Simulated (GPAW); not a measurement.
# BN: electron bands

BN (space group R3m, No. 160), a = 2.502 Å and c = 10.119 Å. The plot shows bands taken from an LDA calculation by GPAW (a plane-wave cutoff of 600 eV). Dots are the computed points. Zero is the top of the valence band.

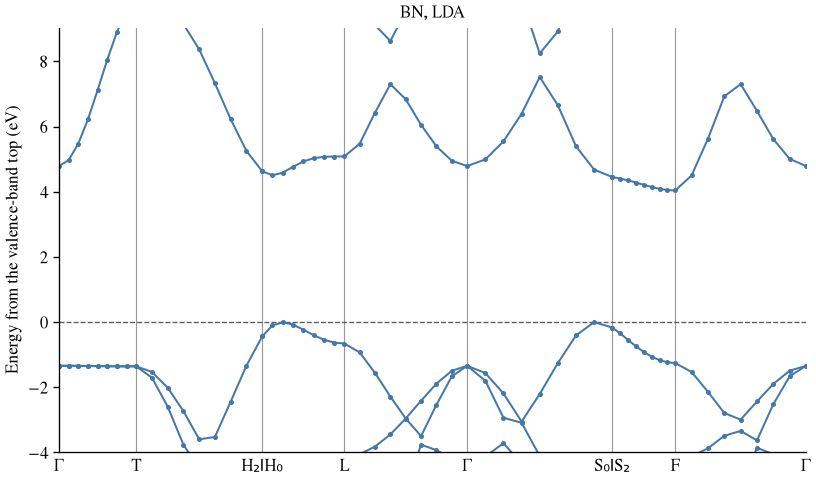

On the lines shown, the highest filled state is between S₀ and Γ (about 13 % of the way from S₀), the lowest empty one at F. The gap between them is 4.04 eV and indirect; the smallest vertical gap is 4.59 eV, between H₀ and L (about 25 % of the way from H₀). Another maximum, between H₀ and L (about 25 % of the way from H₀), lies only 4 meV lower. LDA as a rule gives too small a gap, so the measured one is probably larger.

```
point  highest filled (eV)  lowest empty (eV)  difference (eV)
    Γ                −1.34               4.79             6.13
    T                −1.36               9.78            11.14
   H₂                −0.44               4.63             5.07
   H₀                −0.44               4.63             5.07
    L                −0.66               5.08             5.74
   S₀                −0.17               4.45             4.62
   S₂                −0.17               4.45             4.62
    F                −1.26               4.04             5.30
```

Some of these levels lie outside the frame of the plot.

Wall times in the study that this comes from, which may hold more runs than are used here (GPAW, LDA, BN, 2 atoms, cutoff 600 eV), all on 4 MPI ranks of Arm Neoverse V2, shared host:

| run | k-mesh | wall time |
| --- | --- | --- |
| SCF | 10×10×10 | 7.4 s |
| bands | – | 4.7 s |

Each time is that of one step. Some steps read the files of earlier runs, which need not all be listed here.
